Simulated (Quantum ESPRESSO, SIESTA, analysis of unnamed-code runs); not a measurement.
# Where P_B puts its levels in BP (F-43m) (SIESTA), part 2 of 3

Question: at which Fermi levels does P_B in BP (F-43m) change its charge? Model: a cell of 54 host atoms with 1 B taken out and 1 P put in.

SIESTA 5.4.2; SIESTA numerical-orbital DFT, PBEsol, DZP basis, PseudoDojo 0.4.1 potentials converted to PSML; charged supercells in a uniform background, point-charge correction with alignment at far sites.

So far. Step 2 (Band edges): The gap at this level is 1.15 eV.

## (3) Relaxing each charge state

Level of this step: SIESTA numerical-orbital DFT, PBEsol, DZP basis, PseudoDojo 0.4.1 potentials converted to PSML; relaxation of all atoms of a defect supercell at fixed charge in a uniform background (SIESTA).

Each state starts from the atoms near the defect displaced at random, so that no symmetry of the ideal site is imposed. An odd electron count needs spin polarisation, and the total moment is held fixed to keep the state apart from its neighbours in spin. Charge +1 is shown in full.

Input file defect.fdf:

```
SystemName                      B13P14
SystemLabel                     defect
NumberOfSpecies                 2
NumberOfAtoms                   54
%block ChemicalSpeciesLabel
  1    5 B
  2   15 P
%endblock ChemicalSpeciesLabel
LatticeConstant                 1.0 Ang
%block LatticeVectors
    -0.000009000     6.831351000     6.831351000
     6.831351000    -0.000009000     6.831351000
     6.831351000     6.831351000    -0.000009000
%endblock LatticeVectors
AtomicCoordinatesFormat         Fractional
%block AtomicCoordinatesAndAtomicSpecies
    -0.000001244    -0.000001244    -0.000001244  1
     0.250001226     0.250001226     0.250001226  2
    -0.000001244    -0.000001244     0.333332089  1
     0.250001226     0.250001226     0.583334559  2
     0.003700070     0.003562543     0.662408617  1
     0.251887675     0.248614590     0.921315142  2
    -0.000001244     0.333332089    -0.000001244  1
     0.250001226     0.583334559     0.250001226  2
    -0.003207190     0.334505911     0.329884412  1
     0.256254576     0.580785460     0.580738302  2
     0.000391222     0.330764044     0.663038595  1
     0.252716741     0.577246124     0.919665675  2
    -0.000001244     0.666665422    -0.000001244  1
     0.250001226     0.916667893     0.250001226  2
    -0.000001244     0.666665422     0.333332089  1
     0.250001226     0.916667893     0.583334559  2
    -0.000001244     0.666665422     0.666665422  1
     0.250001226     0.916667893     0.916667893  2
     0.333332089    -0.000001244    -0.000001244  1
     0.583334559     0.250001226     0.250001226  2
     0.333332089    -0.000001244     0.333332089  1
     0.582165566     0.246437577     0.589462889  2
     0.333332089    -0.000001244     0.666665422  1
     0.577632930     0.250705340     0.917156842  2
     0.332996112     0.327865185     0.001065261  1
     0.587117180     0.577540123     0.249653784  2
     0.333332089     0.333332089     0.333332089  1
     0.581301420     0.578613738     0.585237969  2
     0.338967344     0.333868208     0.664694216  1
     0.587249323     0.584077054     0.918003209  2
     0.333332089     0.666665422    -0.000001244  1
     0.583334559     0.916667893     0.250001226  2
     0.333332089     0.666665422     0.333332089  1
     0.583334559     0.916667893     0.583334559  2
     0.339004186     0.662158365     0.665632577  1
     0.586427316     0.917235759     0.919137755  2
     0.667788843     0.001578576     0.003451249  1
     0.912877504     0.252673844     0.254524699  2
     0.666665422    -0.000001244     0.333332089  1
     0.911990492     0.250686173     0.588740583  2
     0.660623204     0.002106701     0.667070592  1
     0.920239474     0.251722863     0.910568662  2
     0.666582755     0.332096696     0.005715894  1
     0.919215937     0.585072811     0.243682536  2
     0.660603811     0.336901076     0.335279509  1
     0.920536650     0.577318274     0.584182950  2
     0.670971515     0.327860350     0.665763525  2
     0.916667893     0.583334559     0.916667893  2
     0.666665422     0.666665422    -0.000001244  1
     0.916667893     0.916667893     0.250001226  2
     0.672101753     0.663434264     0.329868885  1
     0.913285305     0.919809339     0.587469536  2
     0.670991702     0.669362353     0.664361657  1
     0.915042505     0.912114337     0.922113641  2
%endblock AtomicCoordinatesAndAtomicSpecies
%block kgrid.MonkhorstPack
    2   0   0  0.50
    0   2   0  0.50
    0   0   2  0.50
%endblock kgrid.MonkhorstPack
XC.Functional                   GGA
XC.Authors                      PBEsol
PAO.BasisSize                   DZP
PAO.EnergyShift                 0.005 Ry
Mesh.Cutoff                     300 Ry
NetCharge                       1.0
Spin                            polarized
%block DM.InitSpin
    22   0.200
    24   0.200
    28   0.200
    40   0.200
    47   0.200
%endblock DM.InitSpin
Spin.Fix                        true
Spin.Total                      1.0
OccupationFunction              FD
ElectronicTemperature           0.01 eV
MaxSCFIterations                150
SCF.MustConverge                true
SCF.Mixer.Method                Pulay
SCF.Mixer.Weight                0.1
SCF.Mixer.History               10
SCF.DM.Tolerance                3.0e-4
SCF.H.Tolerance                 3.0e-3 eV
WriteForces                     true
Charge.Mulliken                 end
SaveRho                         true
SaveElectrostaticPotential      true
Charge.Hirshfeld                end
Charge.Voronoi                  end
MD.TypeOfRun                    Broyden
MD.Steps                        90
MD.MaxForceTol                  0.04 eV/Ang
MD.MaxDispl                     0.15 Ang
WriteCoorStep                   true
AtomCoorFormatOut               Fractional
```

The run is started by

```console
$ OMP_NUM_THREADS=1 siesta defect.fdf > defect.out
```

The program printed:

```text
Version         : 5.4.2

                           ***********************
                           *  WELCOME TO SIESTA  *
                           ***********************

[...]
reinit: Reading from file defect.fdf

reinit: -----------------------------------------------------------------------
reinit: System Name: B13P14
reinit: -----------------------------------------------------------------------
reinit: System Label: defect
reinit: -----------------------------------------------------------------------

[...]
initatom: Reading input for the pseudopotentials and atomic orbitals ----------
Species number:   1 Atomic number:    5 Label: B
Species number:   2 Atomic number:   15 Label: P

[... pseudopotential checks and orbital generation ...]

prinput: Basis input

PAO.BasisType split

%block ChemicalSpeciesLabel
    1    5 B                       # Species index, atomic number, species label
    2   15 P                       # Species index, atomic number, species label
%endblock ChemicalSpeciesLabel

%block PAO.Basis                 # Define Basis set
# WARNING: This information might be incomplete!
B                     2                    # Species label, number of l-shells
 n=2   0   2                         # n, l, Nzeta
   5.715      3.824
   1.000      1.000
 n=2   1   2 P   1                   # n, l, Nzeta, Polarization, NzetaPol
   7.067      4.748
   1.000      1.000
P                     2                    # Species label, number of l-shells
 n=3   0   2                         # n, l, Nzeta
   5.233      3.525
   1.000      1.000
 n=3   1   2 P   1                   # n, l, Nzeta, Polarization, NzetaPol
   6.628      4.520
   1.000      1.000
%endblock PAO.Basis

prinput: ----------------------------------------------------------------------

coor:   Atomic-coordinates input format  =     Fractional

[...]
siesta: System type = bulk

initatomlists: Number of atoms, orbitals, and projectors:     54   702   712

[... echo of the settings ...]

siesta: k-grid: Number of k-points = 4
siesta: k-points from Monkhorst-Pack grid
siesta: k-cutoff (effective) =     9.661 Ang
siesta: k-point supercell and displacements
siesta: k-grid:     2     0     0      0.500
siesta: k-grid:     0     2     0      0.500
siesta: k-grid:     0     0     2      0.500

diag: Algorithm                                     = D&C
diag: Absolute tolerance                            =  0.100E-15
diag: Orthogonalization factor                      =  0.100E-05

superc: Internal auxiliary supercell:     3 x     3 x     3  =      27
superc: Number of atoms, orbitals, and projectors:   1458  18954  19224

                     ====================================
                        Begin Broyden opt. move =      0
                     ====================================

[...]
superc: Internal auxiliary supercell:     3 x     3 x     3  =      27
superc: Number of atoms, orbitals, and projectors:   1458  18954  19224

outcell: Unit cell vectors (Ang):
       -0.000009    6.831351    6.831351
        6.831351   -0.000009    6.831351
        6.831351    6.831351   -0.000009

outcell: Cell vector modules (Ang)   :    9.660989    9.660989    9.660989
outcell: Cell angles (23,13,12) (deg):     60.0001     60.0001     60.0001
outcell: Cell volume (Ang**3)        :    637.6034
[...]
Initializing Density Matrix...

[...]
DM filled with atomic data (user-defined):
Note: For starting DM, Qtot, Tr[D*S] =        217.00000000        218.00000000

InitMesh: MESH = 90 x 90 x 90 = 729000
InitMesh: Mesh cutoff (required, used) =   300.000   359.778 Ry

[...]
iscf     Eharris(eV)        E_KS(eV)     FreeEng(eV)     dDmax     Ef_up Ef_dn(eV) dHmax(eV)
   scf:    1    -7174.045320    -7339.335621    -7339.339478  0.921259 -4.411940 -4.712495  7.877410
[...]
scf:    2    -6772.313793    -7167.445409    -7167.455514  0.267227 -5.783709 -5.818245 53.162416
[...]
scf:    3    -7353.971882    -7351.474706    -7351.479200  0.246599 -4.493439 -4.803909  2.590877
[...]
scf:    4    -7357.029121    -7355.373397    -7355.377021  0.028202 -4.596525 -4.892843  1.772438
[...]
scf:    5    -7355.833995    -7355.659569    -7355.663655  0.009417 -4.524059 -4.794484  0.769166
[...]
scf:    6    -7355.732054    -7355.699145    -7355.703171  0.004212 -4.499143 -4.765175  0.438284
[...]
scf:    7    -7355.754424    -7355.732488    -7355.736460  0.005274 -4.466096 -4.725656  0.159967
[...]
scf:    8    -7355.755370    -7355.745826    -7355.749816  0.003565 -4.458213 -4.709163  0.077697
[...]
scf:    9    -7355.747276    -7355.746960    -7355.750861  0.000488 -4.461539 -4.711202  0.042084
[...]
scf:   10    -7355.747311    -7355.747176    -7355.751068  0.000209 -4.460632 -4.708727  0.017091
[...]
spin moment: {S} , |S| = {        0.0        0.0    1.00000 }     1.00000

SCF Convergence by DM+H criterion
max |DM_out - DM_in|         :     0.0001697298
max |H_out - H_in|      (eV) :     0.0029769911
SCF cycle converged after 12 iterations

Using DM_out to compute the final energy and forces

siesta: E_KS(eV) =            -7355.7473

siesta: E_KS - E_eggbox =     -7355.7473

siesta: Atomic forces (eV/Ang):
[... rows ...]
   Tot    0.000129    0.000314   -0.000170
[...]
Re-using DM from previous geometries...
Number of DMs in history: 1
 DM extrapolation coefficients:
1   1.00000
New DM after history re-use:

[...]
iscf     Eharris(eV)        E_KS(eV)     FreeEng(eV)     dDmax     Ef_up Ef_dn(eV) dHmax(eV)
   scf:    1    -7359.177079    -7359.174154    -7359.174165  0.012495 -4.293679 -4.746727  0.038663
[...]
scf:    2    -7359.168394    -7359.172459    -7359.172470  0.001265 -4.299581 -4.753164  0.140494
[...]
scf:    3    -7359.174692    -7359.174306    -7359.174317  0.000992 -4.294924 -4.747558  0.002302
[...]
scf:    4    -7359.174311    -7359.174309    -7359.174320  0.000015 -4.294944 -4.747579  0.000737
     spin moment: {S} , |S| = {        0.0        0.0    1.00000 }     1.00000

SCF Convergence by DM+H criterion
[...]
SCF cycle converged after 4 iterations

[...]
siesta: E_KS(eV) =            -7359.1743

siesta: Atomic forces (eV/Ang):
     1   -0.001443   -0.010391   -0.008330
     2   -0.002846   -0.006622    0.015063
     3   -0.009159    0.007345    0.005924
     4    0.010265    0.006154    0.006717
     5   -0.003133   -0.003348   -0.001798
     6   -0.005089    0.000201    0.011151
     7   -0.004417    0.010378    0.003129
     8    0.000346    0.005243   -0.010782
     9   -0.002755    0.013694    0.004125
    10    0.003697   -0.001019   -0.007509
[...]
50   -0.006269    0.000797   -0.000776
    51    0.007354    0.000388   -0.007178
    52   -0.003788    0.003073    0.008519
    53    0.011874   -0.012625   -0.005221
    54   -0.006584   -0.008393   -0.014133
   Tot   -0.001127    0.001734   -0.001009
   Max    0.029955
   Res    0.009417    sqrt( Sum f_i^2 / 3N )
   Max    0.029955    constrained

Stress tensor Voigt[x,y,z,yz,xz,xy] (kbar):      -25.54      -25.49      -25.64        9.18        9.25        9.08
[...]
outcoor: Relaxed atomic coordinates (fractional):
    0.00091175   -0.00077071    0.00049913   1       1  B
    0.25038102    0.24878934    0.25109908   2       2  P
    0.00030036   -0.00061678    0.33345778   1       3  B
    0.25096255    0.24875719    0.58304587   2       4  P
    0.00255140   -0.00520201    0.66828856   1       5  B
    0.24921125    0.24836046    0.91834157   2       6  P
   -0.00026910    0.33345691    0.00004429   1       7  B
    0.25040336    0.58331552    0.24959648   2       8  P
    0.00185328    0.33439135    0.32880238   1       9  B
    0.25008837    0.58363892    0.58239217   2      10  P
    0.00192721    0.33427806    0.66790312   1      11  B
    0.25038729    0.58321831    0.91731976   2      12  P
    0.00094656    0.66627347   -0.00045034   1      13  B
    0.24975071    0.91612303    0.25054696   2      14  P
    0.00101507    0.66679038    0.33246032   1      15  B
    0.25112144    0.91603179    0.58339868   2      16  P
    0.00064383    0.66600366    0.66695286   1      17  B
    0.25034874    0.91586358    0.91729055   2      18  P
    0.33311393   -0.00095747    0.00118060   1      19  B
    0.58276013    0.24897827    0.25099515   2      20  P
[...]
0.66837115    0.33439212    0.00181260   1      43  B
[...]
0.66799918    0.33457532    0.32992818   1      45  B
[...]
0.66825895    0.33302057    0.66876667   2      47  P
    0.91740828    0.58300484    0.91654307   2      48  P
    0.66787535    0.66605426    0.00000140   1      49  B
    0.91721674    0.91618966    0.24994748   2      50  P
    0.66885538    0.66788676    0.32875473   1      51  B
    0.91782299    0.91547423    0.58278662   2      52  P
    0.66919349    0.66724135    0.66796699   1      53  B
    0.91790452    0.91573013    0.91751962   2      54  P

[...]
siesta: Final energy (eV):
siesta:  Band Struct. =   -2606.422904
siesta:       Kinetic =    3347.928875
siesta:       Hartree =     449.326723
[...]
siesta:         Exch. =   -2142.468234
siesta:         Corr. =    -291.799236
[...]
siesta:   Exch.-corr. =   -2434.267470
siesta:  Ion-electron =   -4108.025724
siesta:       Ion-ion =   -4614.136714
[...]
siesta:         Total =   -7359.174309
siesta:      Fermi_up =      -4.294944
siesta:      Fermi_dn =      -4.747579

siesta: Stress tensor (static) (eV/Ang**3):
siesta:    -0.015942    0.005667    0.005775
siesta:     0.005667   -0.015907    0.005731
siesta:     0.005775    0.005731   -0.016005

siesta: Cell volume =        637.603445 Ang**3

siesta: Pressure (static):
siesta:                Solid            Molecule  Units
siesta:           0.00017373          0.00017631  Ry/Bohr**3
siesta:           0.01595106          0.01618840  eV/Ang**3
siesta:          25.55640801         25.93668393  kBar

[...]
mulliken: Qtot =      109.000

[...]
mulliken: Qtot =      108.000

Mulliken Atomic Populations:
Atom #   charge [q] valence [e]      Sz [e]  Species
     1    -0.474150    3.474150    0.005682  B
     2     0.501057    4.498943    0.035105  P
     3    -0.475693    3.475693    0.005189  B
     4     0.501664    4.498336    0.016030  P
     5    -0.482998    3.482998    0.014571  B
     6     0.497974    4.502026    0.012820  P
     7    -0.454880    3.454880    0.006053  B
     8     0.505566    4.494434    0.008314  P
     9    -0.483650    3.483650    0.014869  B
    10     0.497989    4.502011    0.012689  P
    11    -0.472949    3.472949    0.010909  B
    12     0.496045    4.503955    0.017957  P
    13    -0.456147    3.456147    0.009161  B
    14     0.506228    4.493772    0.009336  P
    15    -0.474413    3.474413    0.005597  B
    16     0.501117    4.498883    0.033845  P
    17    -0.454955    3.454955    0.006098  B
    18     0.505698    4.494302    0.008258  P
    19    -0.475646    3.475646    0.005197  B
    20     0.501757    4.498243    0.016275  P
[...]
43    -0.472539    3.472539    0.010956  B
[...]
45    -0.475812    3.475812    0.009678  B
[...]
47     0.104698    4.895302    0.104722  P
    48     0.489493    4.510507    0.007466  P
    49    -0.455061    3.455061    0.006047  B
    50     0.505680    4.494320    0.008294  P
    51    -0.483398    3.483398    0.014863  B
    52     0.497714    4.502286    0.012793  P
    53    -0.472806    3.472806    0.010788  B
    54     0.495935    4.504065    0.018028  P
 Total     1.000000                1.000000

[...]
Job completed
```

The steps and moves of this run count from the displaced start.

Relaxation path:

```csv
step,energy less that of the first step (eV),largest force (eV/Å)
0,0.0000,7.5728
1,-2.7638,2.3861
2,-3.2868,0.7949
3,-3.3913,0.2680
4,-3.4169,0.1029
5,-3.4209,0.0669
6,-3.4242,0.0468
7,-3.4270,0.0417
```

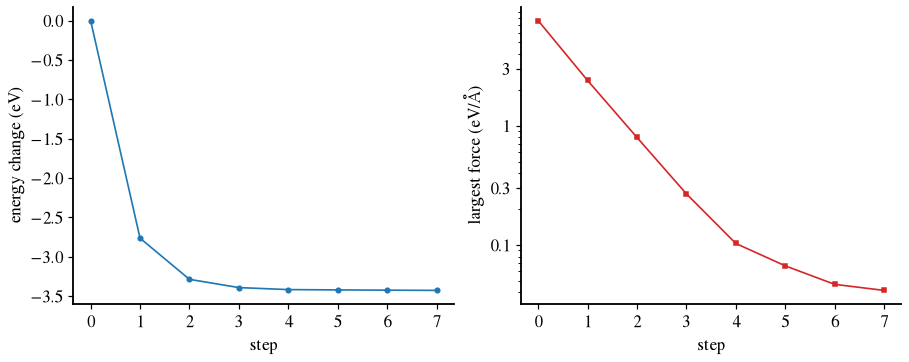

Energy and largest force along the relaxation.

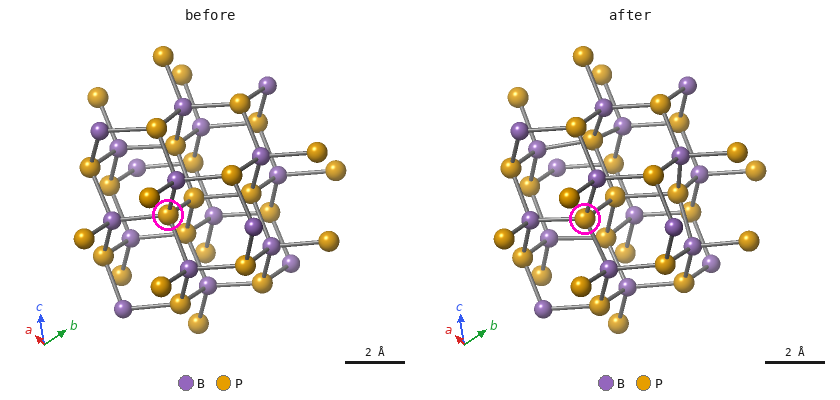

Before and after: the atoms that start within 5 Å of the centre. P40, which moves most, is ringed if it is among them.

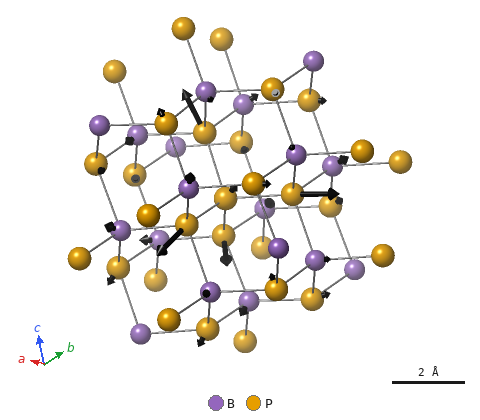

Displacements in the relaxation near the centre, exaggerated; the longest in the cell stands for 0.26 Å.

The atoms that moved most (Å):

```
atom      dx      dy      dz  length
 P40  -0.179   0.116   0.144   0.257
 P28   0.127  -0.122   0.164   0.241
 P24   0.112   0.161  -0.104   0.222
 P22  -0.120  -0.131  -0.076   0.193
 B29   0.034  -0.037  -0.064   0.081
 B11   0.057   0.044   0.034   0.080
  B5  -0.020   0.032  -0.068   0.078
 B41  -0.033   0.069   0.006   0.077
```

Neighbours of P47 at the end:

| atom | distance (Å) |
| --- | --- |
| P28 | 2.176 |
| P22 | 2.176 |
| P40 | 2.177 |
| P24 | 2.177 |
| B43 | 3.225 |
| B11 | 3.225 |
| B53 | 3.230 |
| B37 | 3.247 |
| B5 | 3.249 |
| B35 | 3.249 |
| B25 | 3.253 |
| B9 | 3.254 |
| B51 | 3.260 |
| B41 | 3.262 |
| B45 | 3.267 |
| B29 | 3.268 |

Energies on the run's own zero. States near gap, by row:

```
spin  k  band  energy (eV)  filled by count
  up  0   105        -6.63                1
  up  0   106       -6.462                1
  up  0   107       -5.744                1
  up  0   108       -5.743                1
  up  0   109       -4.595                1
  up  0   110       -4.205                0
  up  0   111         -4.2                0
  up  0   112       -3.997                0
  up  0   113       -3.784                0
  up  1   105       -6.823                1
  up  1   106        -6.67                1
  up  1   107       -6.223                1
  up  1   108       -6.055                1
  up  1   109       -4.394                1
  up  1   110       -3.724                0
  up  1   111       -3.494                0
  up  1   112       -3.344                0
  up  1   113       -3.284                0
down  0   104        -6.62                1
down  0   105       -6.617                1
down  0   106       -6.447                1
down  0   107       -5.732                1
down  0   108        -5.73                1
down  0   109       -4.462                0
down  0   110       -4.135                0
down  0   111        -4.13                0
down  0   112       -3.924                0
down  1   104       -6.851                1
down  1   105       -6.808                1
down  1   106       -6.657                1
down  1   107       -6.209                1
down  1   108       -6.042                1
down  1   109       -4.302                0
down  1   110       -3.655                0
down  1   111       -3.442                0
down  1   112       -3.291                0
```

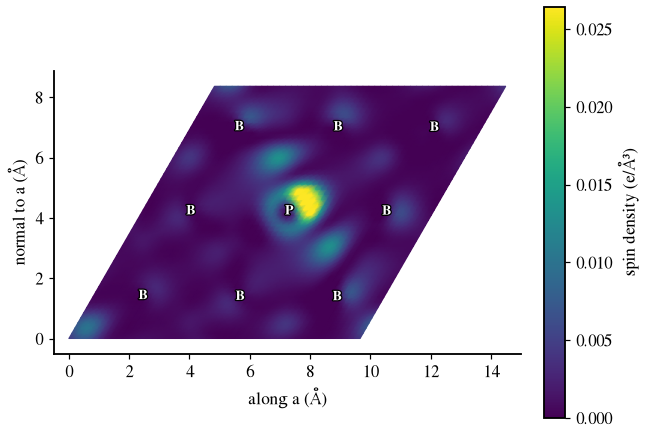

Spin density in the ac plane at fractional y = 0.333, through the centre, with atoms of B and P within 0.45 Å of it.

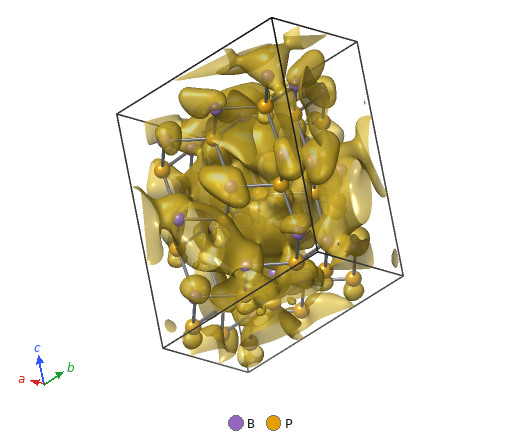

Surface of spin density = 0.0015 e/Å³, which holds about 70 % of the integral of its size.

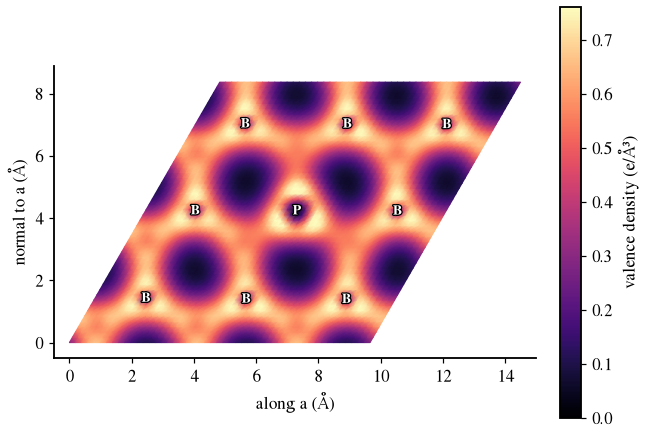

Valence density in the ac plane at fractional y = 0.333, through the centre, with atoms of B and P within 0.45 Å of it. It is the smooth field of the valence electrons, not physical close to the nuclei.

The states that were run, at 2×2×2 shifted by half a step, on 1 MPI rank of Arm Neoverse V2, shared host:

```
charge  moment (μB)    outcome  structures computed  largest displacement of a host atom from its site (Å)  lowest empty less highest filled level (eV)
    −2            0  converged                    9                                                   0.23                                        -0.51
     0            0  converged                    9                                                   0.24                                         0.20
    +1            1  converged                    8                                                   0.22                                        -0.08
    +2            0  converged                    7                                                   0.20                                         1.18
    −1            1  converged                    9                                                   0.24                                        -0.50
```

At charge −2, +1 and −1 filled and empty levels, counted over both spins and all k-points, touch or overlap: the last carrier shares a level or a band, or the held moment keeps an electron of one spin above an empty level of the other.

Against the host's sites the lattice moves most at charge 0 (0.24 Å); the smallest move among the states is 0.20 Å.

[end of part 2 of 3]

[Logs are printed without paths, hosts, clocks, repeated set-up lines and the standing remarks that a program may print on its own settings, such as how far it seeks lower states.]

[Hosts, paths, dates, database ids (printed as entryN), source tags and the programs' standing remarks are cut or masked in the printed files.]

[For some hosts the program warned that the k-mesh of the response run may be too coarse for force constants and the static dielectric constant; such warnings are not shown here.]

[Charge tables in the logs are Mulliken or Hirshfeld populations, whose sizes and signs can differ; where basis functions stand at a vacancy, SIESTA counts their charge against the missing atom's valence.]

[In relaxation paths of CP2K, step 0 can be the structure after the first move, since the trajectory file begins there, and the last row can be the final structure solved once more.]

[This study's Quantum ESPRESSO runs used version 7.5.]
